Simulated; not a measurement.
# In2O3 (R-3c): Ge_In, q = 0

One charge state (0) of a substitutional impurity in In2O3 (R-3c), run in a cell of 80 host atoms with 1 In taken out and 1 Ge put in.

Main program and level: unnamed code; plane-wave PAW DFT, r2SCAN; relaxation and single points of a defect supercell.

In doubt: warnings of the run leave room for a lower electronic state, so energies may not be the lowest and differences between runs may mislead.

## 1. The structure

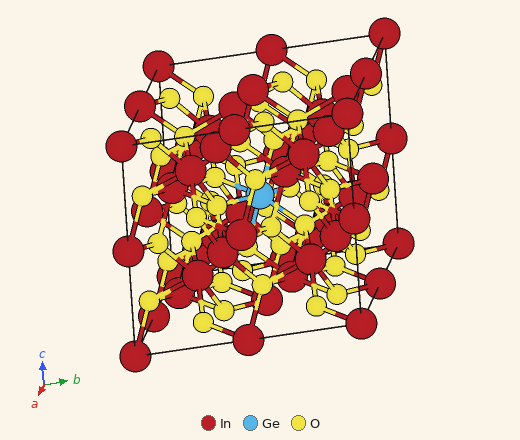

The cell as given, slightly off an axis (indium red, germanium blue, oxygen yellow). Bonds to atoms that aren't drawn are left out. Some periodic images of atoms are drawn too.

The cell holds 80 atoms: 31 In, 1 Ge and 48 O. Its edges and angles: a = 11.607 Å, b = 11.607 Å, c = 11.607 Å, α = 56.7°, β = 56.7°, γ = 56.7°. It derives from In2O3 (space group R-3c). Nearest the centre at fractional (0.429, 0.429, 0.429): Ge2 at 0.00 Å, O50 at 2.13 Å, O28 at 2.13 Å, O19 at 2.13 Å, O27 at 2.26 Å, O45 at 2.26 Å, O16 at 2.26 Å, In1 at 3.12 Å.

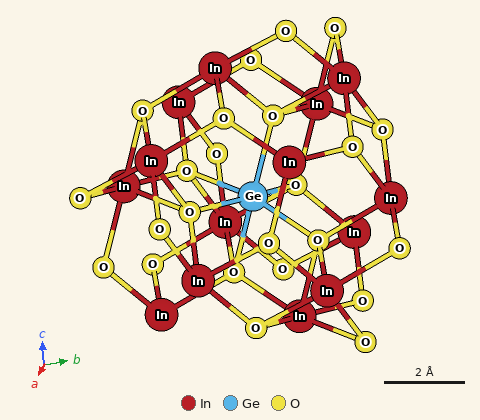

The atoms within 5 Å of the centre.

Known beforehand: the electronic dielectric constant, (5.22, 5.22, 4.98), and the static one, (12.14, 12.14, 15.15), computed on the host (DFPT, PBEsol, on the r2SCAN cell), and a cell off the functional's own equilibrium shifts the ionic part.

The cell's shortest repeat is 11.0 Å.

The total moment is held at 1 μB.

## 2. Relaxing the atoms, r2SCAN

Each atom starts 0.05 Å or so off its site in a random direction: a symmetric start keeps its symmetry, and would miss off-centre moves and Jahn–Teller distortions. Forces are taken at one point at (¼, ¼, ¼). The electron count is odd, so at least one spin is unpaired; this run locks the moment at 1 μB.

The input, q0_M1.relax/input.yaml:

```yaml
crystal:
  lattice:
    - [5.50869548, 3.18044685, 9.70899349]
    - [-5.50869548, 3.18044685, 9.70899349]
    - [0.0, -6.36089361, 9.70899352]
  atoms:
    - { symbol: In, position: [0.32146711, 0.32146711, 0.32146711] }
    - { symbol: Ge, position: [0.42853289, 0.42853289, 0.42853289] }
    - { symbol: In, position: [0.17853289, 0.17853289, 0.17853289] }
    - { symbol: In, position: [0.07146711, 0.07146711, 0.07146711] }
    - { symbol: O, position: [0.02329444, 0.375, 0.22670556] }
    - { symbol: O, position: [0.375, 0.22670556, 0.02329444] }
    - { symbol: O, position: [0.22670556, 0.02329444, 0.375] }
    - { symbol: O, position: [0.47670556, 0.125, 0.27329444] }
    - { symbol: O, position: [0.27329444, 0.47670556, 0.125] }
    - { symbol: O, position: [0.125, 0.27329444, 0.47670556] }
    - { symbol: In, position: [0.32146711, 0.32146711, 0.82146711] }
    - { symbol: In, position: [0.42853289, 0.42853289, 0.92853289] }
    - { symbol: In, position: [0.17853289, 0.17853289, 0.67853289] }
    - { symbol: In, position: [0.07146711, 0.07146711, 0.57146711] }
    - { symbol: O, position: [0.02329444, 0.375, 0.72670556] }
    - { symbol: O, position: [0.375, 0.22670556, 0.52329444] }
    - { symbol: O, position: [0.22670556, 0.02329444, 0.875] }
    - { symbol: O, position: [0.47670556, 0.125, 0.77329444] }
    - { symbol: O, position: [0.27329444, 0.47670556, 0.625] }
    - { symbol: O, position: [0.125, 0.27329444, 0.97670556] }
    - { symbol: In, position: [0.32146711, 0.82146711, 0.32146711] }
    - { symbol: In, position: [0.42853289, 0.92853289, 0.42853289] }
    - { symbol: In, position: [0.17853289, 0.67853289, 0.17853289] }
    - { symbol: In, position: [0.07146711, 0.57146711, 0.07146711] }
    - { symbol: O, position: [0.02329444, 0.875, 0.22670556] }
    - { symbol: O, position: [0.375, 0.72670556, 0.02329444] }
    - { symbol: O, position: [0.22670556, 0.52329444, 0.375] }
    - { symbol: O, position: [0.47670556, 0.625, 0.27329444] }
    - { symbol: O, position: [0.27329444, 0.97670556, 0.125] }
    - { symbol: O, position: [0.125, 0.77329444, 0.47670556] }
    - { symbol: In, position: [0.32146711, 0.82146711, 0.82146711] }
    - { symbol: In, position: [0.42853289, 0.92853289, 0.92853289] }
    - { symbol: In, position: [0.17853289, 0.67853289, 0.67853289] }
    - { symbol: In, position: [0.07146711, 0.57146711, 0.57146711] }
    - { symbol: O, position: [0.02329444, 0.875, 0.72670556] }
    - { symbol: O, position: [0.375, 0.72670556, 0.52329444] }
    - { symbol: O, position: [0.22670556, 0.52329444, 0.875] }
    - { symbol: O, position: [0.47670556, 0.625, 0.77329444] }
    - { symbol: O, position: [0.27329444, 0.97670556, 0.625] }
    - { symbol: O, position: [0.125, 0.77329444, 0.97670556] }
    - { symbol: In, position: [0.82146711, 0.32146711, 0.32146711] }
    - { symbol: In, position: [0.92853289, 0.42853289, 0.42853289] }
    - { symbol: In, position: [0.67853289, 0.17853289, 0.17853289] }
    - { symbol: In, position: [0.57146711, 0.07146711, 0.07146711] }
    - { symbol: O, position: [0.52329444, 0.375, 0.22670556] }
    - { symbol: O, position: [0.875, 0.22670556, 0.02329444] }
    - { symbol: O, position: [0.72670556, 0.02329444, 0.375] }
    - { symbol: O, position: [0.97670556, 0.125, 0.27329444] }
    - { symbol: O, position: [0.77329444, 0.47670556, 0.125] }
    - { symbol: O, position: [0.625, 0.27329444, 0.47670556] }
    - { symbol: In, position: [0.82146711, 0.32146711, 0.82146711] }
    - { symbol: In, position: [0.92853289, 0.42853289, 0.92853289] }
    - { symbol: In, position: [0.67853289, 0.17853289, 0.67853289] }
    - { symbol: In, position: [0.57146711, 0.07146711, 0.57146711] }
    - { symbol: O, position: [0.52329444, 0.375, 0.72670556] }
    - { symbol: O, position: [0.875, 0.22670556, 0.52329444] }
    - { symbol: O, position: [0.72670556, 0.02329444, 0.875] }
    - { symbol: O, position: [0.97670556, 0.125, 0.77329444] }
    - { symbol: O, position: [0.77329444, 0.47670556, 0.625] }
    - { symbol: O, position: [0.625, 0.27329444, 0.97670556] }
    - { symbol: In, position: [0.82146711, 0.82146711, 0.32146711] }
    - { symbol: In, position: [0.92853289, 0.92853289, 0.42853289] }
    - { symbol: In, position: [0.67853289, 0.67853289, 0.17853289] }
    - { symbol: In, position: [0.57146711, 0.57146711, 0.07146711] }
    - { symbol: O, position: [0.52329444, 0.875, 0.22670556] }
    - { symbol: O, position: [0.875, 0.72670556, 0.02329444] }
    - { symbol: O, position: [0.72670556, 0.52329444, 0.375] }
    - { symbol: O, position: [0.97670556, 0.625, 0.27329444] }
    - { symbol: O, position: [0.77329444, 0.97670556, 0.125] }
    - { symbol: O, position: [0.625, 0.77329444, 0.47670556] }
    - { symbol: In, position: [0.82146711, 0.82146711, 0.82146711] }
    - { symbol: In, position: [0.92853289, 0.92853289, 0.92853289] }
    - { symbol: In, position: [0.67853289, 0.67853289, 0.67853289] }
    - { symbol: In, position: [0.57146711, 0.57146711, 0.57146711] }
    - { symbol: O, position: [0.52329444, 0.875, 0.72670556] }
    - { symbol: O, position: [0.875, 0.72670556, 0.52329444] }
    - { symbol: O, position: [0.72670556, 0.52329444, 0.875] }
    - { symbol: O, position: [0.97670556, 0.625, 0.77329444] }
    - { symbol: O, position: [0.77329444, 0.97670556, 0.625] }
    - { symbol: O, position: [0.625, 0.77329444, 0.97670556] }
  host:
    repeats: [2, 2, 2]
    atoms:
      - { symbol: In, position: [0.64293421, 0.64293421, 0.64293421] }
      - { symbol: In, position: [0.85706579, 0.85706579, 0.85706579] }
      # ... 8 more atoms of the perfect host
basis:
  ecutwfc: 500
  xc_grid: 2
hamiltonian:
  xc: r2scan
  pseudopotentials: { kind: paw, paw: { folder: soft_1 } }
kpoints:
  mp_grid: { grid: [1, 1, 1], shift: [0.25, 0.25, 0.25] }
magnetization:
  spin_polarized: true
  initial_magnetization: 1
  spin_locking: { lock_magnetization: hard }
scf:
  occupations: { method: fixed }
  max_iter: 60
output:
  forces: true
  charged_corrections:
    epsilon: [5.22, 5.22, 4.98]
    static_epsilon: [12.14, 12.14, 15.15]
    defect_position: [0.428533, 0.428533, 0.428533]
relax:
  f_tol: 0.02
  max_steps: 80
  random_displacement: { amplitude: 0.05, seed: 9401 }
checkpoint:
  write: "../q0_M1.relax.run"
  compress: false
  write_wavefunctions: true
  write_every: 100000
```

Started as:

```sh
$ dft run input.yaml --threads 4 --pin off --max-ram 15073MiB --backend cpu --events-out ev --progress --plain --runs-dir out
```

Numbers of over 12 decimals in the logs are rounded to 6 here.

Log:

```text
[... repeated set-up lines and file paths are left out, and long positions are rounded to six places ...]
Warning: This run holds its total moment fixed (magnetization.spin_locking.lock_magnetization: hard) and mixes its density by anderson or broyden (scf.mixing.algorithm, typed or taken by auto). [...]
Engine: dft, aarch64-unknown-linux-gnu
Pseudopotentials: kind: paw
Pseudopotential: In, paw, valence charge 13, recommended cutoff 500 eV (meta_gga), soft_1/In.paw
Pseudopotential: Ge, paw, valence charge 14, recommended cutoff 500 eV (meta_gga), soft_1/Ge.paw
Pseudopotential: O, paw, valence charge 6, recommended cutoff 500 eV (meta_gga), soft_1/O.paw
Functional definition: r2SCAN
  parameter k0 = 0.174
  parameter k1 = 0.065
  parameter a1 = 4.9479
  exchange = r2scan_x(k0 = k0, k1 = k1, a1 = a1)
  correlation = r2scan_c
Crystal: 80 atoms, lattice volume = 1020.616 Å³
Basis set: ecut = 500 eV, 25859 PW (Γ), exchange–correlation on 180×180×180 points (8 copies of the dense FFT grid, shifted against one another)
Bands: 433, of which v1, the nominal top of the filled ones, is band 353 counted from 1 (352 counted from 0)
Symmetry: 1 space group operations
k-points: 1
Non-local potential: In, projectors of the file, l = 0: 2, l = 1: 2, l = 2: 2, l = 3: 1
Non-local potential: Ge, projectors of the file, l = 0: 2, l = 1: 2, l = 2: 3, l = 3: 1
Non-local potential: O, projectors of the file, l = 0: 2, l = 1: 2, l = 2: 1
PAW form: soft (Blöchl's): semilocal exchange-correlation on the pseudo side does not see the compensation charge
PAW frozen core: In, regenerated for the run's functional (the file was generated under x = pbe(κ = 0.804, μ = 0.219515), c = pbe(β = 0.066725))
PAW frozen core: Ge, regenerated for the run's functional (the file was generated under x = pbe(κ = 0.804, μ = 0.219515), c = pbe(β = 0.066725))
PAW frozen core: O, regenerated for the run's functional (the file was generated under x = pbe(κ = 0.804, μ = 0.219515), c = pbe(β = 0.066725))
PAW one-centre angular grid: In, 590 points (default); XC on 160 Gauss nodes
PAW one-centre angular grid: Ge, 590 points (default); XC on 160 Gauss nodes
PAW one-centre angular grid: O, 302 points (default); XC on 160 Gauss nodes
Initial density: superposition of atomic densities (chi_scale 0.1, normalization cell, long waves kept (reshape's long-wave potential 0.17 eV rms))
Starting moments: Σ|m| = 1 μB on 80 of 80 sites
Initial wavefunctions: pseudopotential atomic-orbital guess
Functional: x = r2scan, c = r2scan; τ floored in thin density (d = 2e-4 eV/Å³)
SCF iter   1: F=—  HF=-205587.098032 eV  |F-HF|=—  |Δ(HF+E_count)|=         —  Δρ=3.78e-2 (↑3.66e-2 ↓3.78e-2)  dr2=4.46e1  dr2_τ=9.36e-1  dr2_m=5.47e-3  M=1.000 μB ∫|m|=1.022 μB  β_m=1.20  ethr=3.10e-3  ⟨swp⟩=5.0  Hψ=2914  notcnv=0  defer=156
preconditioner: auto → Resta (q_TF=auto, 2.565 Å⁻¹)  ε∞=4.0  [insulator: Δε(μ)=1.707 eV  Ē_g=17.960 eV  n_scr=294 (ndim 8)  ℏωp=30.9 eV  f_vac=0.000  ε∞_Penn≈4.0]
spin=Collinear: Resta preconditioning applied to the charge; magnetization (m = ρ↑ − ρ↓) channel mixes plain (no charge-response kernel on spin).
SCF iter   2: F=—  HF=-205583.202386 eV  |F-HF|=—  |Δ(HF+E_count)|=    3.90e0  Δρ=2.59e-2 (↑2.59e-2 ↓2.59e-2)  dr2=2.04e1  dr2_τ=1.18e-1  dr2_m=1.34e-3  M=1.000 μB ∫|m|=1.083 μB  β_m=1.20  ethr=3.10e-3  ⟨swp⟩=2.5  Hψ=1292  notcnv=0  defer=157  κ⁻¹=1.0e0(r=1)
SCF iter   3: F=—  HF=-205580.904540 eV  |F-HF|=—  |Δ(HF+E_count)|=    2.30e0  Δρ=9.89e-3 (↑9.89e-3 ↓9.81e-3)  dr2=2.46e0  dr2_τ=3.41e-2  dr2_m=4.92e-3  M=1.000 μB ∫|m|=1.119 μB  β_m=1.20  ethr=2.89e-3  ⟨swp⟩=3.0  Hψ=1642  notcnv=0  defer=154  κ⁻¹=7.3e-2(r=2)
SCF iter   4: F=—  HF=-205580.673266 eV  |F-HF|=—  |Δ(HF+E_count)|=   2.31e-1  Δρ=4.65e-3 (↑4.54e-3 ↓4.65e-3)  dr2=5.39e-1  dr2_τ=1.03e-2  dr2_m=6.78e-4  M=1.000 μB ∫|m|=1.142 μB  β_m=1.20  ethr=3.49e-4  ⟨swp⟩=2.5  Hψ=1303  notcnv=0  defer=157  κ⁻¹=1.4e-2(r=3)
SCF iter   5: F=—  HF=-205580.729782 eV  |F-HF|=—  |Δ(HF+E_count)|=   5.65e-2  Δρ=1.79e-3 (↑1.79e-3 ↓1.69e-3)  dr2=8.95e-2  dr2_τ=1.29e-3  dr2_m=6.83e-4  M=1.000 μB ∫|m|=1.131 μB  β_m=1.20  ethr=7.65e-5  ⟨swp⟩=2.0  Hψ=1009  notcnv=0  defer=157  κ⁻¹=1.1e-3(r=4)
SCF iter   6: F=—  HF=-205580.761307 eV  |F-HF|=—  |Δ(HF+E_count)|=   3.15e-2  Δρ=8.88e-4 (↑8.15e-4 ↓8.88e-4)  dr2=1.91e-2  dr2_τ=2.93e-4  dr2_m=4.01e-4  M=1.000 μB ∫|m|=1.121 μB  β_m=1.20  ethr=1.27e-5  ⟨swp⟩=3.0  Hψ=1427  notcnv=0  defer=157  κ⁻¹=3.6e-4(r=5)
SCF iter   7: F=—  HF=-205580.770128 eV  |F-HF|=—  |Δ(HF+E_count)|=   8.82e-3  Δρ=4.25e-4 (↑4.25e-4 ↓3.92e-4)  dr2=4.65e-3  dr2_τ=6.35e-5  dr2_m=3.16e-5  M=1.000 μB ∫|m|=1.122 μB  β_m=1.20  ethr=2.71e-6  ⟨swp⟩=2.0  Hψ=1122  notcnv=0  defer=157  κ⁻¹=1.0e-4(r=6)
SCF iter   8: F=—  HF=-205580.771470 eV  |F-HF|=—  |Δ(HF+E_count)|=   1.34e-3  Δρ=1.90e-4 (↑1.77e-4 ↓1.90e-4)  dr2=8.56e-4  dr2_τ=1.45e-5  dr2_m=1.48e-5  M=1.000 μB ∫|m|=1.125 μB  β_m=1.20  ethr=6.60e-7  ⟨swp⟩=2.0  Hψ=1287  notcnv=0  defer=155  κ⁻¹=3.1e-5(r=7)
SCF iter   9: F=—  HF=-205580.771524 eV  |F-HF|=—  |Δ(HF+E_count)|=   5.42e-5  Δρ=6.65e-5 (↑6.46e-5 ↓6.65e-5)  dr2=1.40e-4  dr2_τ=2.11e-6  dr2_m=9.22e-7  M=1.000 μB ∫|m|=1.125 μB  β_m=1.20  ethr=1.21e-7  ⟨swp⟩=2.0  Hψ=1189  notcnv=0  defer=157  κ⁻¹=3.5e-6(r=8)
[...]
relax step   1: F+E_penalty+E_count = -205580.77168745 eV  Δ(F+E_penalty+E_count) = +0.000e0 eV  max|allowed force component| = 1.568e0 eV/Å  Δτ_max = 0.0000 Å  (12 SCF iters, dr2 threshold 1.00e-5 eV, accepted)
[...]
relax step   2: F+E_penalty+E_count = -205582.58269910 eV  Δ(F+E_penalty+E_count) = -1.811e0 eV  max|allowed force component| = 1.398e0 eV/Å  Δτ_max = 0.1436 Å  (9 SCF iters, dr2 threshold 1.00e-4 eV, accepted)
relax step   3: F+E_penalty+E_count = -205583.27998336 eV  Δ(F+E_penalty+E_count) = -6.973e-1 eV  max|allowed force component| = 8.264e-1 eV/Å  Δτ_max = 0.1904 Å  (8 SCF iters, dr2 threshold 1.00e-4 eV, accepted)
relax step   4: F+E_penalty+E_count = -205583.38593431 eV  Δ(F+E_penalty+E_count) = -1.060e-1 eV  max|allowed force component| = 2.586e-1 eV/Å  Δτ_max = 0.0534 Å  (6 SCF iters, dr2 threshold 1.00e-4 eV, accepted)
relax step   5: F+E_penalty+E_count = -205583.39671249 eV  Δ(F+E_penalty+E_count) = -1.078e-2 eV  max|allowed force component| = 6.216e-2 eV/Å  Δτ_max = 0.0168 Å  (7 SCF iters, dr2 threshold 6.55e-6 eV, accepted)
[...]
relax step   6: F+E_penalty+E_count = -205583.39821942 eV  Δ(F+E_penalty+E_count) = -1.507e-3 eV  max|allowed force component| = 8.962e-3 eV/Å  Δτ_max = 0.0050 Å  (8 SCF iters, accepted)
NSCF: frozen V_eff on 1 k-points
the band table was solved once a step of the walk had ended and its energy, with any forces and stress, was formed, with the checks that follow a solve (3352 applications of the Hamiltonian). They found nothing against the state; [...]
iter 1 solved again at ethr=4.58e-12 eV; its pass at ethr=3.10e-3 eV (dr2=3.23e-8 eV) is discarded
SCF iter   1: F=—  HF=-205583.398219 eV  |F-HF|=—  |Δ(HF+E_count)|=         —  Δρ=1.38e-6 (↑1.35e-6 ↓1.38e-6)  dr2=3.22e-8  dr2_τ=6.81e-10  dr2_m=5.34e-10  M=1.000 μB ∫|m|=1.085 μB  β_m=1.20  ethr=4.58e-12  ⟨swp⟩=2.5  Hψ=3094  notcnv=0
SCF iter   2: F=-205583.398219 eV  HF=-205583.398219 eV  |F-HF|=5.17e-8  |Δ(HF+E_count)|=   4.82e-8  Δρ=9.99e-7 (↑9.98e-7 ↓9.99e-7)  dr2=1.92e-8  dr2_τ=3.71e-10  dr2_m=2.75e-11  M=1.000 μB ∫|m|=1.085 μB  ethr=4.56e-12  ⟨swp⟩=3.0  Hψ=1583  notcnv=0
SCF 7 converged in 2 iterations: F = -205583.398219 eV  dr2 = 1.92e-8
NSCF: frozen V_eff on 1 k-points
the band table was solved once a step of the walk had ended and its energy, with any forces and stress, was formed, with the checks that follow a solve (2395 applications of the Hamiltonian). They found nothing against the state; [...]
SCF converged after 2 iterations
Stability not checked: this state was not tested for a lower state beside it, because the mixer in use, unlike msr1, does not test its closes by its own steps (another_mixer; see scf.mixing.algorithm and scf.lower_state_search)
Magnetization: 1.0000 μB (353.0000 up, 352.0000 down)
Absolute magnetization: 1.0516 μB (∫|ρ↑−ρ↓|, with the PAW one-centre terms)
Spin contamination: 0.0001 ħ² per cell (⟨S²⟩ above its minimum at these occupations)
Per-site moments (μB) at R_I (Å): [(0.00370663, 0.873170), (0.00845459, 0.782731), (0.00401934, 0.881654), [... 77 left out ...]
Free energy (F): -205583.398219 eV
Harris-Foulkes:  -205583.398219 eV  (|F-HF|=5.17e-8)
Internal energy: -205583.398219 eV  (E = F + TS)
E sigma→0 (E₀):  -205583.398219 eV
Fermi energy:    10.521277 (↑ 10.521277, ↓ 8.399270) eV
--- Per-component energies (eV) ---
  E_band       = -397.084250
  E_kinetic    = 15068.026520
  E_local      = -46483.947688  (includes V_loc(G=0)·N_el)
  E_nonlocal   = 12953.253607
  E_hartree    = 18489.240073
  E_xc         = -7497.955965
  E_vxc        = -7823.348252  (∫ρ·V_xc dr)
  E_paw        = -141405.219697  (= ΣΔE_a)
  E_vpaw       = -11593.351884  (= ΣTr[D̂ρ^β])
  E_aug_tail   = 0.009897  (compensation charges beyond the density's cutoff)
  E_vtau       = 503.792317  (kinetic-family band-sum trace: ∫τ·v_τ [+ j·A + Jᵃ·Aᵃ] dr)
  E_ewald      = -56734.118067
  E_core_change = 27.313102  (= ΣΔE_core)
  E_smearing   = -0.000000  (= −TS)
  E_closure    = 0.000000  (closes the sum)
  Σ components = -205583.398219   (vs F -205583.398219, Δ=0.00e0)
--- Forces (eV/Å), atoms counted from 1 ---
  atom   1  In    -0.00014492    -0.00024299     0.00304028
  atom   2  Ge    -0.00078741    -0.00048307    -0.00111168
  [... 13 atoms left out ...]
  atom  16  O      0.00049997    -0.00413849     0.00152049
  [... 2 atoms left out ...]
  atom  19  O      0.00329863     0.00592729    -0.00306736
  [... 7 atoms left out ...]
  atom  27  O     -0.00634568     0.00523085     0.00527587
  atom  28  O      0.00115092    -0.00795370     0.00133694
  [... 16 atoms left out ...]
  atom  45  O      0.00896467    -0.00058405     0.00236840
  [... 4 atoms left out ...]
  atom  50  O     -0.00601055    -0.00054085    -0.00364367
  [... 3 atoms left out ...]
  atom  54  In     0.00202526     0.00066914     0.00414725
  [... 9 atoms left out ...]
  atom  64  In    -0.00268148     0.00215367     0.00212925
  [... 16 atoms left out ...]
  max |Σ_I F_I| component: 8.82e-4 eV/Å
--- Band table (eV) ---
  k-point 0 ↑: bands = ["-15.6659", "-15.6658", "-15.5159", "-15.4798", [... 425 left out ...] "19.6278", "19.7444", "19.7685", "19.8125"]
  k-point 0 ↓: bands = ["-15.6589", "-15.6589", "-15.5077", "-15.4723", [... 425 left out ...] "19.6616", "19.7763", "19.7994", "19.8456"]
--- Relaxed structure (6 steps of the walk, 6 accepted, 0 SCFs on fresh bases) ---
  F+E_penalty+E_count = -205583.39821942 eV   max|allowed force component| = 8.962e-3 eV/Å
  atoms:
    - { symbol: In, position: [0.320631, 0.319924, 0.319902] }
    - { symbol: Ge, position: [0.424995, 0.424306, 0.424312] }
    [... 13 atoms left out ...]
    - { symbol: O, position: [0.374756, 0.240992, 0.518534] }
    [... 2 atoms left out ...]
    - { symbol: O, position: [0.295895, 0.467797, 0.600032] }
    [... 7 atoms left out ...]
    - { symbol: O, position: [0.241613, 0.518474, 0.374094] }
    - { symbol: O, position: [0.468446, 0.600020, 0.295156] }
    [... 16 atoms left out ...]
    - { symbol: O, position: [0.519181, 0.374111, 0.240907] }
    [... 4 atoms left out ...]
    - { symbol: O, position: [0.600726, 0.295260, 0.467742] }
    [... 3 atoms left out ...]
    - { symbol: In, position: [0.569295, 0.075428, 0.570791] }
    [... 9 atoms left out ...]
    - { symbol: In, position: [0.571499, 0.568613, 0.075375] }
    [... 16 atoms left out ...]
```

The job ended after 8.6 min (4 threads of Arm Neoverse V2, shared host; peak memory 6.7 GiB).

(Continued in part 2 of 2.)

[Logs are printed without paths, hosts, clocks, repeated set-up lines and the standing remarks that a program may print on its own settings, such as how far it seeks lower states.]

[Hosts, paths, dates, database ids (printed as entryN), source tags and the programs' standing remarks are cut or masked in the printed files.]

[A defect's name tells the site on which it was built; relaxed atoms can leave that site.]

[For some hosts the program warned that the k-mesh of the response run may be too coarse for force constants and the static dielectric constant; such warnings are not shown here.]
